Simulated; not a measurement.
# Si_i (6-fold void) in SiO2 (P3_221), charge +3, part 2 of 2

One charge state (+3) of a self-interstitial in SiO2 (P3_221), run in a cell of 72 host atoms with 1 Si put in.

Plane-wave PAW DFT, PBEsol; relaxation and single points of a defect supercell at fixed charge in a uniform background.

So far: The starting structure; Relaxation, PBEsol.

## Step 2: Relaxation, PBEsol (continued)

Level of this step: plane-wave PAW DFT, PBEsol; relaxation of all atoms of a defect supercell at fixed charge in a uniform background.

The steps of the relaxation:

```csv
step,energy less that of the first step (eV),largest force component (eV/Å)
1,0.0000,5.7084
2,-2.5835,3.5958
3,-4.5913,1.3067
4,-5.3961,1.2193
5,-5.6864,0.6950
6,-5.9649,0.5092
7,-6.1171,0.5466
8,-6.1513,0.2592
9,-6.2135,0.3861
10,-6.2465,0.2657
11,-6.1942,0.9482
12,-6.2615,0.1944
13,-6.2629,0.1575
14,-6.2682,0.0974
15,-6.2694,0.0920
16,-6.2695,0.0711
17,-6.2696,0.0910
18,-6.2704,0.0078
19,-6.2704,0.0080
```

Relaxation step 11 was tried and not accepted.

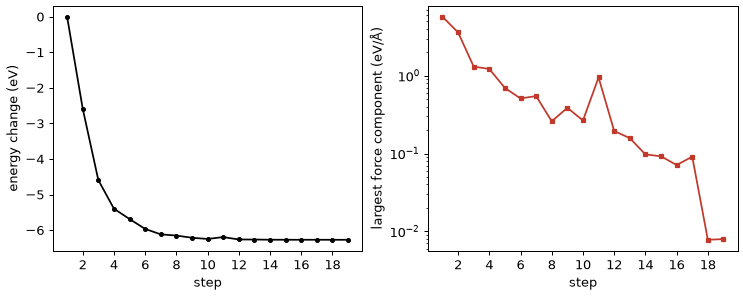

Energy and largest force along the relaxation.

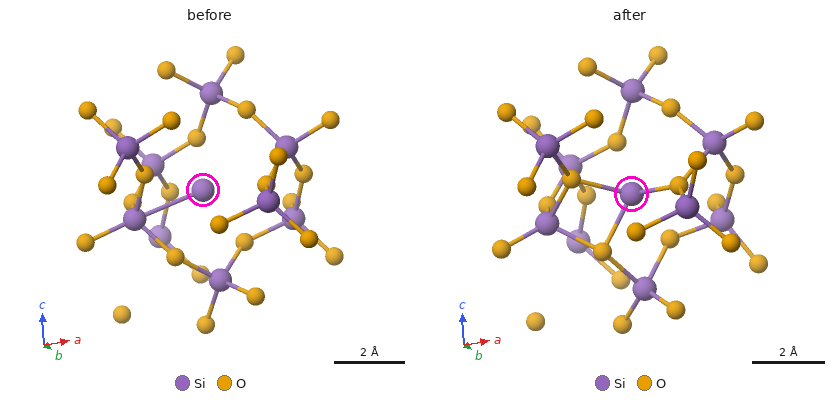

Before and after: the atoms that start within 5 Å of the centre. Si73, which moves most, is ringed if it is among them. Bonds to atoms that aren't drawn are left out.

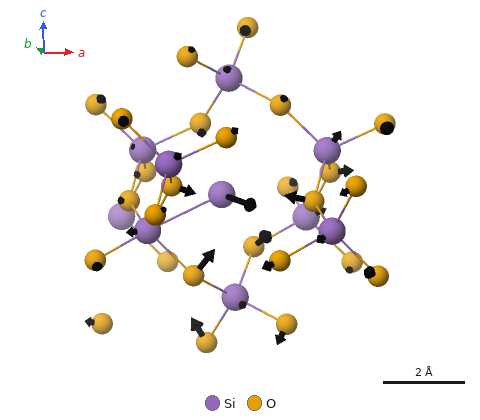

Displacements in the relaxation from the typed sites near the centre, exaggerated, the mean shift taken out; the longest in the cell stands for 0.74 Å. Bonds to atoms that aren't drawn are left out.

The atoms that moved most (Å, from the sites as typed, ahead of the random displacement, the mean shift of all atoms taken out):

```csv
atom,dx,dy,dz,length
Si73,0.602,-0.406,-0.114,0.735
O40,0.295,-0.218,0.176,0.407
O9,0.223,0.070,0.277,0.363
O8,-0.193,0.072,0.252,0.325
O43,-0.272,-0.120,0.070,0.306
O53,0.134,-0.234,-0.053,0.275
O23,0.203,0.105,-0.084,0.243
O45,-0.194,0.126,0.046,0.236
```

The largest force component ends at 0.0080 eV/Å, within the tolerance of 0.02 eV/Å. The energy fell by 6.27 eV, counted from the randomly displaced start.

Neighbours of Si73 at the end:

```csv
atom,distance (Å)
O43,1.732
O9,1.809
O23,1.860
O40,2.174
Si3,2.522
O17,2.645
O51,2.652
Si47,2.714
```

Among the atoms that came to bonding distance: O43–Si73 1.73 Å (from 2.63).

## Step 3: Levels and charges at this geometry

The relaxed structure is kept and the sampling changed to a 2×2×2 shifted mesh. This run also reports how far each state near the gap is spread, and the spin density at the nuclei.

The sampling is now a 2×2×2 shifted mesh.

File qp3_M1.point/input.yaml:

```yaml
crystal:
  checkpoint: "../qp3_M1.relax_smeared.run"
  host: checkpoint
total_charge: 3
basis:
  ecutwfc: 420
  xc_grid: 2
hamiltonian:
  xc: pbesol
kpoints:
  mp_grid: { grid: [2, 2, 2], shift: [0.5, 0.5, 0.5] }
magnetization:
  spin_polarized: true
  initial_magnetization: 1
  spin_locking: { lock_magnetization: hard }
scf:
  occupations: { method: fermi_dirac, width: 0.01 }
  max_iter: 80
output:
  forces: true
  eigenvalues: true
  charged_corrections:
    epsilon: [2.49, 2.49, 2.52]
    static_epsilon: [4.62, 4.62, 4.85]
    defect_position: [0.462931, 0.173328, 0.405135]
  eigenstates: { localisation: true }
  populations: true
  efg: {}
checkpoint:
  read: "../qp3_M1.relax_smeared.run"
  write: "../qp3_M1.point.run"
  compress: false
  write_wavefunctions: false
  write_every: 100000
```

On the command line:

```
$ dft run input.yaml --threads 8 --pin off --max-ram 22609MiB --backend cpu --events-out ev --progress --plain --runs-dir out
```

Numbers of over 12 decimals in the logs are rounded to 6 here.

Output:

```text
[...]
crystal.checkpoint: the structure is that of <dir>, a `relax` run, at its step 19: its result, under pbesol at a charge of 3 e; 73 atoms read, 0 with a starting moment; crystal.structure_sha256 for this input is
[...]
Crystal: 73 atoms, lattice volume = 922.944 Å³
Basis set: ecut = 420 eV, 18049 PW (Γ), exchange–correlation on 144×144×150 points (8 copies of the dense FFT grid, shifted against one another)
Bands: 266, of which v1, the nominal top of the filled ones, is band 193 counted from 1 (192 counted from 0)
Symmetry: 1 space group operations
[...]
k-points: 4 of 8 (time reversal used)
[...]
Starting moments: Σ|m| = 1 μB on 73 of 73 sites; this step starts from the density that it was given
[...]
SCF iter   5: F=-42551.513981 eV  HF=-42551.513981 eV  |F-HF|=1.01e-8  |Δ(HF+E_count)|=   4.70e-8  Δρ=9.54e-7 (↑8.91e-7 ↓9.54e-7)  dr2=2.44e-8  dr2_m=4.03e-10  M=1.000 μB ∫|m|=1.044 μB  ethr=2.60e-11  ⟨swp⟩=7.9  Hψ=8268  notcnv=0
SCF 1 converged in 5 iterations: F = -42551.513981 eV  dr2 = 2.44e-8
[...]
SCF converged after 5 iterations
Magnetization: 1.0000 μB (193.0000 up, 192.0000 down)
Absolute magnetization: 1.0452 μB (∫|ρ↑−ρ↓|, with the PAW one-centre terms)
[...]
Per-site moments (μB) at R_I (Å): [(3.1618591778920275e-5, 0.665490), (5.109754059654462e-5, 0.663914), (-0.000255429, 0.642057), [... 70 left out ...]
Free energy (F): -42551.513981 eV
[...]
Internal energy: -42551.513981 eV  (E = F + TS)
E sigma→0 (E₀):  -42551.513981 eV
Fermi energy:    4.728314 (↑ 6.067081, ↓ 4.002498) eV
[...]
--- Forces (eV/Å), atoms counted from 1 ---
  atom   1  Si    -0.00136929     0.00093665     0.00123021
  atom   2  Si    -0.00031991     0.00104325    -0.00116322
  atom   3  Si    -0.01376413    -0.00648046    -0.00538861
  [... 3 atoms left out ...]
  atom   7  O      0.00015507    -0.00205128    -0.00061084
  [... 1 atom left out ...]
  atom   9  O      0.00981331    -0.00304921    -0.00908790
  [... 7 atoms left out ...]
  atom  17  O      0.00357414    -0.00001351     0.00103963
  [... 5 atoms left out ...]
  atom  23  O      0.00136635     0.00634624     0.00433301
  [... 13 atoms left out ...]
  atom  37  Si    -0.00165165     0.00290901     0.00017177
  [... 2 atoms left out ...]
  atom  40  O     -0.00987600     0.00457344     0.01244275
  [... 2 atoms left out ...]
  atom  43  O      0.00202053     0.00354153     0.00888269
  [... 7 atoms left out ...]
  atom  51  O      0.00320445    -0.00372483    -0.00802719
  [... 21 atoms left out ...]
  atom  73  Si     0.00057400     0.00400087     0.00001383
  max |Σ_I F_I| component: 7.37e-5 eV/Å
--- PAW observables at the nuclei: V_zz in 10²¹ V/m², potentials from the cell's mean, atoms counted from 1 ---
  [... 4 lines on atoms farther from the defect left out ...]
  atom   3  Si V_zz =    -6.599399   η = 0.7872   by run symmetry: allowed
            electrostatic potential = -1353.382555 V   contact ρ = 12752.575485 e/Å³   contact ρ_s (e/Å³): all electrons -0.029997, valence -0.029909
  [... 6 lines on atoms farther from the defect left out ...]
  atom   7  O  V_zz =    +9.498001   η = 0.1509   by run symmetry: allowed
[...]
atom   9  O  V_zz =    -8.992056   η = 0.2334   by run symmetry: allowed
[...]
atom  17  O  V_zz =    +8.336340   η = 0.3883   by run symmetry: allowed
[...]
atom  23  O  V_zz =   -10.674282   η = 0.2160   by run symmetry: allowed
[...]
atom  37  Si V_zz =    +6.181177   η = 0.6289   by run symmetry: allowed
[...]
atom  40  O  V_zz =    -8.122260   η = 0.6811   by run symmetry: allowed
[...]
atom  43  O  V_zz =   -10.409658   η = 0.2147   by run symmetry: allowed
[...]
atom  51  O  V_zz =    +8.901637   η = 0.2002   by run symmetry: allowed
[...]
atom  73  Si V_zz =    +3.451731   η = 0.1267   by run symmetry: allowed
[...]
F Makov-Payne    = n/a  (the rows are of the electrons' constant alone; dft place-levels tells what screens the charge)
[...]
--- Band table (eV; the first three rows and the last of 8) ---
[...]
[... further k-points left out ...]
--- Löwdin populations: 73 sites ---
  site symbol       q [e]    m [muB]
     0     Si      2.2118     0.0001
     1     Si      2.2108     0.0004
     2     Si      2.2235     0.0025
  [... 3 atoms left out ...]
     6      O      6.7333     0.0024
  [... 1 atom left out ...]
     8      O      6.6676     0.0310
  [... 7 atoms left out ...]
    16      O      6.7367     0.0655
  [... 5 atoms left out ...]
    22      O      6.6797     0.0591
  [... 13 atoms left out ...]
    36     Si      2.2186     0.0024
  [... 2 atoms left out ...]
    39      O      6.7120     0.0560
  [... 2 atoms left out ...]
    42      O      6.6662     0.0494
  [... 7 atoms left out ...]
    50      O      6.7296     0.0431
  [... 21 atoms left out ...]
    72     Si      2.6771     0.6240
  spilling = 0.013601 (of n_electrons = 385.000000)
```

Run time: 1.7 min. Hardware: 8 threads of Arm Neoverse V2, shared host; peak memory 8 GiB.

Under PBEsol at a 2×2×2 shifted mesh the largest force component on this structure is 0.02 eV/Å.

States next to the filling edge at the first k-point, on the run's own zero (eigenstates.tsv). The participation number counts the atoms that a state is spread over, of 73; bands count from 0.

```csv
spin,band,energy (eV),occupation,participation,largest share on,share
down,186,2.492,1.00,26.8,O72,0.08
down,187,2.539,1.00,24.6,O44,0.10
down,188,2.585,1.00,22.9,O31,0.10
down,189,2.633,1.00,21.7,O67,0.10
down,190,2.663,1.00,23.6,O68,0.08
down,191,2.705,1.00,18.3,O34,0.11
down,192,5.308,0.00,4.3,Si73,0.45
down,193,8.249,0.00,10.5,Si73,0.23
down,194,8.716,0.00,22.0,Si73,0.14
down,195,9.001,0.00,15.9,Si73,0.18
down,196,9.377,0.00,41.8,Si73,0.09
up,187,2.537,1.00,24.5,O44,0.10
up,188,2.584,1.00,22.8,O31,0.10
up,189,2.632,1.00,21.6,O67,0.10
up,190,2.662,1.00,23.4,O68,0.08
up,191,2.705,1.00,18.2,O34,0.11
up,192,4.161,1.00,4.4,Si73,0.44
up,193,8.076,0.00,9.4,Si73,0.26
up,194,8.425,0.00,13.3,Si73,0.22
up,195,8.671,0.00,8.6,Si73,0.30
up,196,9.252,0.00,38.0,Si73,0.10
up,197,9.496,0.00,24.6,Si3,0.11
```

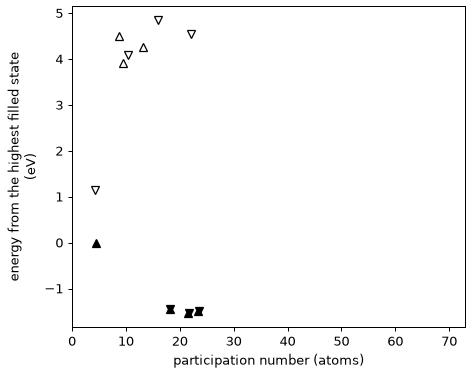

States next to the filling edge at the first k-point: energy against spread. Filled marks are occupied, open marks empty; triangles up and down are the spins.

Under PBEsol at the first k-point of a 2×2×2 shifted mesh, the highest filled state is spin up, spread over 4 of 73 atoms, and the lowest empty one, 1.15 eV above it, is spin down, spread over 4 of 73 atoms.

Löwdin populations of the atoms near the centre, and their excess over far atoms of the same element, which can also hold differences between inequivalent host sites (the log counts sites from 0):

```csv
atom,distance from the centre (Å),electrons,excess
Si73,0.73,2.677,0.463
O9,1.86,6.668,-0.091
O40,1.95,6.712,-0.047
O23,2.04,6.680,-0.079
O17,2.06,6.737,-0.022
Si3,2.33,2.223,0.009
O43,2.38,6.666,-0.092
O7,2.43,6.733,-0.025
```

The largest moments in the atoms' spheres: Si73 0.16, O17 0.06, O23 0.06, O40 0.05, O43 0.05, O51 0.04 μB.

Isotropic hyperfine couplings from the contact spin densities (Fermi contact term with core polarisation, no dipolar part), the largest:

```csv
atom,isotope,distance from the centre (Å),contact spin density (e/Å³),A (MHz)
Si73,29Si,0.73,17.5,-2300.6
O23,17O,2.04,1.03,-93.0
O43,17O,2.38,1.02,-91.4
O40,17O,1.95,0.748,-67.2
O17,17O,2.06,0.556,-50.0
O9,17O,1.86,0.254,-22.8
Si39,29Si,3.91,0.167,-22.0
O51,17O,2.74,0.195,-17.5
Si29,29Si,3.69,0.0764,-10.1
Si47,29Si,3.00,-0.0389,5.1
```

## Step 4: Results

| Item | Value |
| --- | --- |
| charge | +3 |
| total moment | 1.00 μB, locked in the input |
| energy gained in the first finished relaxation of this state as set up | 6.27 eV, from the start as set up |
| largest displacement from the places given at the start | 0.74 Å |
| neighbours of Si73 | O 1.73, O 1.81, O 1.86, O 2.17, Si 2.52, O 2.65, O 2.65 Å |
| highest filled state at the first k-point | spin up, spread over 4 of 73 atoms |
| lowest empty state at the first k-point | 1.15 eV above it, spin down, spread over 4 of 73 atoms |
| largest contact hyperfine coupling | -2301 MHz (29Si, Si73) |

What this shows: At charge +3 the cell relaxes by 6.27 eV from its start (a figure that depends in part on that start) in its first finished relaxation; after the last one (PBEsol) atoms stand up to 0.74 Å from the places given at the start; at the first k-point the highest filled state is spread over 4 of 73 atoms and the lowest empty one lies 1.15 eV above it. The energy fell by 6.270 eV from the randomly displaced start; against the sites as typed, Si73 ends farthest off, by 0.74 Å, once the mean shift is taken out. Si73 ends 0.73 Å from where it was put, so the defect's name tells the start alone. Atoms in the farther half of the cell moved by 0.11 Å (median): the host may distort by itself, the coarse k-points may move its atoms, or the cell is too small for the defect's strain, so these moves and energies may not be those of an isolated defect. Fixed occupations did not converge here, and a width of 0.01 eV did. What this leaves open: PBEsol makes the gap too small and tends to spread out bound carriers.

[Logs are printed without paths, hosts, clocks, repeated set-up lines and the standing remarks that a program may print on its own settings, such as how far it seeks lower states.]

[Hosts, paths, dates, database ids (printed as entryN), source tags and the programs' standing remarks are cut or masked in the printed files.]

[A defect's name tells the site on which it was built; relaxed atoms can leave that site.]

[For some hosts the program warned that the k-mesh of the response run may be too coarse for force constants and the static dielectric constant; such warnings are not shown here.]
